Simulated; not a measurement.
# Single-point calculation, with input and output: WS$_{2}$

- system: WS$_{2}$ (P6₃/mmc, 12 atoms in the cell)
- method: DFT, PBE, dispersion d3bj, plane waves, PAW, no spin polarisation

The structure derives from a Materials Project entry.

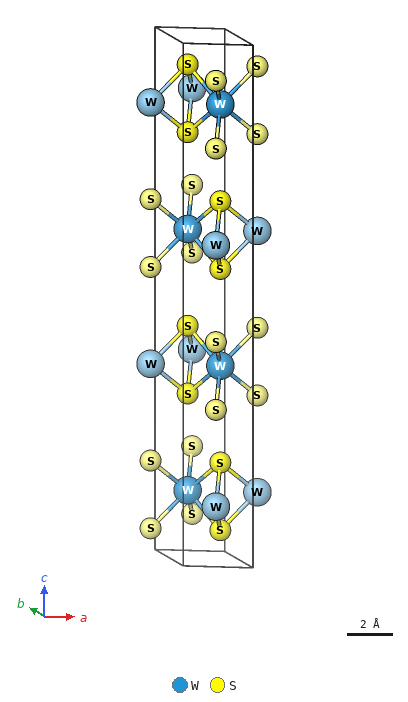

The input geometry (ball-and-stick view of the cell of the calculation, seen slightly off an axis; neighbours outside the cell are drawn fainter).

## Input file
```yaml
crystal:
  lattice:
    - [3.1540961705, 0.0, 0.0]
    - [-1.5770480853, 2.7315274097, 0.0]
    - [0.0, 0.0, 24.2917891391]
  atoms:
    - { symbol: W, position: [0.6666666667, 0.3333333333, 0.3749831322] }
    - { symbol: W, position: [0.6666666667, 0.3333333333, 0.8750006584] }
    - { symbol: W, position: [0.3333333333, 0.6666666667, 0.1249993416] }
    - { symbol: W, position: [0.3333333333, 0.6666666667, 0.6250168678] }
    - { symbol: S, position: [0.6666666667, 0.3333333333, 0.0601751292] }
    - { symbol: S, position: [0.6666666667, 0.3333333333, 0.5601920643] }
    - { symbol: S, position: [0.3333333333, 0.6666666667, 0.3101582056] }
    - { symbol: S, position: [0.3333333333, 0.6666666667, 0.8101759787] }
    - { symbol: S, position: [0.6666666667, 0.3333333333, 0.1898240213] }
    - { symbol: S, position: [0.6666666667, 0.3333333333, 0.6898417944] }
    - { symbol: S, position: [0.3333333333, 0.6666666667, 0.4398079357] }
    - { symbol: S, position: [0.3333333333, 0.6666666667, 0.9398248708] }
basis:
  ecutwfc: 420
kpoints:
  mp_grid: { grid: [12, 12, 2] }
hamiltonian:
  xc: pbe
  dispersion: d3bj
scf:
  occupations: { method: gaussian, width: 0.02 }
  initial_density: { chi_scale: 0.0 }
output:
  forces: true
  eigenvalues: true
  stress: true
```

Machine: 1 thread of Intel Xeon @ 2.70GHz, 189 GiB of memory available, shared host.

Command:
```bash
dft run input.yaml --threads 1 --pin off --max-ram 2560MiB --backend cpu --events-out ev --progress --plain --runs-dir out
```

## Output
```
Warning: at least one further symmetry operation maps every atom of the structure, as the run holds it, onto an atom to within 1.78e-5 (fractional), and is not used: to satisfy it, and what else the atoms miss by up to 2.00e-5, twice crystal.symmetry.tolerance (1.0e-5), an atom would have to move by the tolerance or more, and atoms are only ever moved by less. The run uses 12 unitary operations. The run imposes no operation that its atoms and lattice do not hold. Figures that only the operations left out would make equal are not made equal, and some can differ by far more than the structure misses those operations by: interpolated phonon frequencies and what the tetrahedron methods give by atom among them (crystal.symmetry.tolerance lists what is known). If the more symmetric structure is meant (of a frozen-density pass: in the run whose state it reads), write the positions to more decimals or symmetrise them, or raise the tolerance above 1.72e-5 and check the number of symmetry operations that the run reports. If the atoms are displaced on purpose, the operation is rightly left out
Engine: dft, x86_64-unknown-linux-gnu
Pseudopotentials: kind: paw
Pseudopotential: W, paw, valence charge 14, recommended cutoff 420 eV (normal), W.paw
Pseudopotential: S, paw, valence charge 6, recommended cutoff 420 eV (normal), S.paw
Functional definition: PBE
  parameter kappa = 0.804
  parameter beta = 0.06672455060314922
  exchange = pbe_x(kappa = kappa, mu = beta*pi^2/3)
  correlation = pbe_c(beta = beta)
Crystal: 12 atoms, lattice volume = 209.286 Å³
Basis set: ecut = 420 eV, 4053 PW (Γ), exchange–correlation on 48×48×360 points (8 copies of the dense FFT grid, shifted against one another)
Bands: 64, of which v1, the nominal top of the filled ones, is band 52 counted from 1 (51 counted from 0)
Symmetry: 12 space group operations
Space group: P-3m1 (ITA 164), of the structure as read, at distance tolerance 5.9e-5 Å
k-points: 38 of 288
Non-local potential: W, projectors of the file, l = 0: 3, l = 1: 2, l = 2: 2, l = 3: 1
Non-local potential: S, projectors of the file, l = 0: 2, l = 1: 2, l = 2: 2
PAW form: soft (Blöchl's): semilocal exchange-correlation on the pseudo side does not see the compensation charge
PAW one-centre angular grid: W, 590 points (default); XC on 64 Gauss nodes
PAW one-centre angular grid: S, 110 points (default); XC on 64 Gauss nodes
Initial density: superposition of atomic densities (chi_scale 0, normalization cell)
Initial wavefunctions: pseudopotential atomic-orbital guess
Functional: x = pbe(κ = 0.804, μ = 0.2195149727645171), c = pbe(β = 0.06672455060314922)
SCF iter   1: F=—  HF=-48772.150851 eV  |F-HF|=—  |Δ(HF+E_count)|=         —  Δρ=4.74e-2  dr2=5.05e0  ethr=3.10e-3  ⟨swp⟩=6.1  Hψ=10072  notcnv=0
preconditioner: auto → Resta (q_TF=auto, 2.428 Å⁻¹)  ε∞=7.2  [insulator: Δε(μ)=0.859 eV  Ē_g=8.782 eV  σ=0.020 eV  W_gap=1.00  n_scr=60 (ndim 8)  ℏωp=21.8 eV  f_vac=0.000  D(μ)=0.00/eV (n_scr^D=0)  ε∞_Penn≈7.2]
SCF iter   2: F=—  HF=-48770.954433 eV  |F-HF|=—  |Δ(HF+E_count)|=    1.20e0  Δρ=2.27e-2  dr2=1.55e0  ethr=3.10e-3  ⟨swp⟩=2.4  Hψ=4114  notcnv=0  defer=188
SCF iter   3: F=—  HF=-48770.668870 eV  |F-HF|=—  |Δ(HF+E_count)|=   2.86e-1  Δρ=9.64e-3  dr2=2.00e-1  ethr=1.49e-3  ⟨swp⟩=2.1  Hψ=3459  notcnv=0  defer=188
SCF iter   4: F=—  HF=-48770.634933 eV  |F-HF|=—  |Δ(HF+E_count)|=   3.39e-2  Δρ=2.03e-3  dr2=1.28e-2  ethr=1.92e-4  ⟨swp⟩=2.0  Hψ=3602  notcnv=0  defer=188
SCF iter   5: F=—  HF=-48770.639436 eV  |F-HF|=—  |Δ(HF+E_count)|=   4.50e-3  Δρ=4.95e-4  dr2=6.45e-4  ethr=1.23e-5  ⟨swp⟩=2.0  Hψ=3762  notcnv=0  defer=188
SCF iter   6: F=—  HF=-48770.640368 eV  |F-HF|=—  |Δ(HF+E_count)|=   9.32e-4  Δρ=1.08e-4  dr2=3.15e-5  ethr=6.20e-7  ⟨swp⟩=2.0  Hψ=3639  notcnv=0  defer=188
SCF iter   7: F=—  HF=-48770.640376 eV  |F-HF|=—  |Δ(HF+E_count)|=   7.55e-6  Δρ=2.16e-5  dr2=1.32e-6  ethr=3.03e-8  ⟨swp⟩=2.0  Hψ=3752  notcnv=0  defer=188
SCF iter   8: F=—  HF=-48770.640378 eV  |F-HF|=—  |Δ(HF+E_count)|=   2.31e-6  Δρ=8.97e-6  dr2=9.03e-7  ethr=1.27e-9  ⟨swp⟩=2.0  Hψ=3606  notcnv=0  defer=188
SCF iter   9: F=-48770.640378 eV  HF=-48770.640378 eV  |F-HF|=9.99e-9  |Δ(HF+E_count)|=   1.01e-8  Δρ=2.67e-6  dr2=2.93e-8  ethr=9.62e-11  ⟨swp⟩=9.6  Hψ=11299  notcnv=0
SCF 1 converged in 9 iterations: F = -48770.640378 eV  dr2 = 2.93e-8
  greatest PAW one-centre occupation: 1.000 electrons in one spin orbital (limit 2), on the W atom at site 3 (counted from 0), in its partial waves of l = 0
SCF converged after 9 iterations
Free energy (F): -48770.640378 eV
Harris-Foulkes:  -48770.640378 eV  (|F-HF|=9.99e-9)
Internal energy: -48770.640378 eV  (E = F + TS)
E sigma→0 (E₀):  -48770.640378 eV
Fermi energy:    12.507759 eV
--- Per-component energies (eV) ---
  E_band       = -715.356137
  E_kinetic    = 2669.258844
  E_local      = -6726.860288  (includes V_loc(G=0)·N_el)
  E_nonlocal   = 229.646167
  E_hartree    = 2657.914959
  E_xc         = -1850.482692
  E_vxc        = -1662.709180  (∫ρ·V_xc dr)
  E_paw        = -39052.670206  (= ΣΔE_a)
  E_vpaw       = -540.531034  (= ΣTr[D̂ρ^β])
  E_aug_tail   = -0.000246  (compensation charges beyond the density's cutoff)
  E_ewald      = -6692.226486
  E_disp       = -5.220430  (pairwise vdW)
  E_smearing   = -0.000000  (= −TS)
  E_closure    = 0.000000  (closes the sum)
  Σ components = -48770.640378   (vs F -48770.640378, Δ=0.00e0)
--- Forces (eV/Å), atoms counted from 1 ---
  atom   1  W      0.00000000     0.00000000     0.00011109
  atom   2  W      0.00000000     0.00000000    -0.00016037
  atom   3  W     -0.00000000    -0.00000000     0.00016037
  atom   4  W     -0.00000000    -0.00000000    -0.00011109
  atom   5  S      0.00000000     0.00000000    -0.00158465
  atom   6  S      0.00000000     0.00000000    -0.00171674
  atom   7  S     -0.00000000    -0.00000000    -0.00108556
  atom   8  S     -0.00000000    -0.00000000    -0.00120841
  atom   9  S      0.00000000     0.00000000     0.00120841
  atom  10  S      0.00000000     0.00000000     0.00108556
  atom  11  S     -0.00000000    -0.00000000     0.00171674
  atom  12  S     -0.00000000    -0.00000000     0.00158465
  max |Σ_I F_I| component: 4.63e-18 eV/Å
--- Stress (GPa, compression-positive) ---
       -0.001029      -0.000000       0.000000
       -0.000000      -0.001029       0.000000
        0.000000       0.000000      -0.021181
  P = ⅓ Tr σ = -0.0077 GPa (-0.077 kbar)
--- Band table (eV; the first three rows and the last of 38) ---
  k-point 0: bands = ["-62.5263", "-62.5263", "-62.5262", "-62.5262", "-26.8271", "-26.8271", "-26.8271", "-26.8270", "-26.6449", "-26.6449", "-26.6449", "-26.6449", "-26.6449", "-26.6449", "-26.6449", "-26.6449", "-3.6448", "-3.5229", "-3.5227", "-3.3627", "-2.1361", "-1.8597", "-1.8593", "-1.6102", "4.3000", "4.8100", "4.8107", "5.4997", "8.0737", "8.5476", "8.5476", "8.5564", "8.5564", "8.5565", "8.5565", "8.5657", "8.5657", "9.1131", "9.1139", "9.7739", "9.7739", "9.8077", "9.8077", "9.8078", "9.8078", "9.8417", "9.8417", "10.6396", "10.7662", "11.7527", "11.7532", "12.0622", "14.2993", "14.2993", "14.2994", "14.2994", "14.3126", "14.3126", "14.3256", "14.3256", "14.3324", "14.3324", "14.4660", "14.4660"]
  k-point 1: bands = ["-62.5263", "-62.5263", "-62.5262", "-62.5262", "-26.8271", "-26.8271", "-26.8270", "-26.8270", "-26.6449", "-26.6449", "-26.6449", "-26.6449", "-26.6449", "-26.6449", "-26.6449", "-26.6449", "-3.6118", "-3.6117", "-3.4155", "-3.4154", "-2.0503", "-2.0501", "-1.6819", "-1.6818", "4.4396", "4.4399", "5.2635", "5.2638", "8.3963", "8.3966", "8.5501", "8.5501", "8.5502", "8.5502", "8.5629", "8.5629", "8.5630", "8.5630", "9.7837", "9.7837", "9.7838", "9.7838", "9.8317", "9.8317", "9.8317", "9.8317", "9.9316", "9.9320", "11.3272", "11.3275", "11.9884", "11.9888", "14.3013", "14.3013", "14.3014", "14.3014", "14.3079", "14.3079", "14.3079", "14.3079", "14.3879", "14.3879", "14.3880", "14.3880"]
  k-point 2: bands = ["-62.5250", "-62.5250", "-62.5249", "-62.5249", "-26.8225", "-26.8225", "-26.8225", "-26.8225", "-26.6701", "-26.6701", "-26.6701", "-26.6701", "-26.6508", "-26.6508", "-26.6507", "-26.6507", "-3.5265", "-3.4052", "-3.4050", "-3.2444", "-2.0838", "-1.8138", "-1.8134", "-1.5732", "4.4424", "4.9440", "4.9446", "5.6411", "7.9044", "8.2350", "8.2494", "8.2494", "8.2652", "8.6595", "8.6720", "8.6720", "8.6853", "8.8067", "8.8073", "9.3391", "9.5842", "9.6214", "9.6214", "9.6582", "9.8374", "9.9148", "9.9149", "10.7659", "10.7836", "11.6008", "11.6012", "11.8148", "14.1928", "14.2146", "14.2158", "14.2220", "14.2220", "14.2803", "14.2838", "14.2839", "14.3068", "14.3166", "14.3168", "14.4706"]
  k-point 37: bands = ["-62.5048", "-62.5048", "-62.5047", "-62.5047", "-26.9180", "-26.9180", "-26.9179", "-26.9179", "-26.8823", "-26.8823", "-26.8823", "-26.8823", "-26.7501", "-26.7501", "-26.7500", "-26.7500", "-0.9591", "-0.9591", "-0.9590", "-0.9590", "-0.8956", "-0.8956", "-0.8956", "-0.8956", "5.4366", "5.4367", "5.5754", "5.5755", "5.8878", "5.8878", "5.8879", "5.8879", "6.7086", "6.7088", "6.9198", "6.9198", "7.3017", "7.3017", "7.3019", "7.3019", "8.0603", "8.0603", "8.0606", "8.0606", "9.0223", "9.0223", "9.0225", "9.0225", "11.2782", "11.2782", "11.4465", "11.4465", "13.3218", "13.3218", "13.3218", "13.3218", "14.1388", "14.1391", "15.0747", "15.0751", "15.3680", "15.3680", "15.3681", "15.3681"]
```

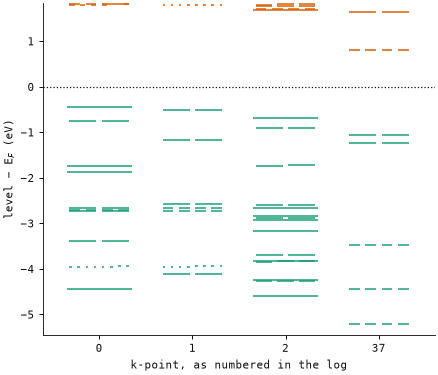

Kohn–Sham levels near the Fermi level (dotted) at the few k-points that the log prints; levels within 0.02 eV of each other stand side by side. Among these points the highest filled and lowest empty levels are 1.26 eV apart; the gap on the full mesh, 0.89 eV, has an edge at a point that isn't printed.

## Summary

- outcome: converged
- space group (tolerance 0.01 Å): P6₃/mmc (194)
- electrons treated: 104
- free energy: −48770.6404 eV
- Fermi energy: 12.508 eV
- gap on the k-point mesh: 0.89 eV
- pressure: −0.01 GPa
- largest force (length of the vector): 0.002 eV/Å
- wall time: 33 s
- peak memory: 0.68 GiB

Settings chosen away from the usual ones: scf.initial_density.chi_scale set to 0.0. Spin–orbit coupling is left out, which matters for W.
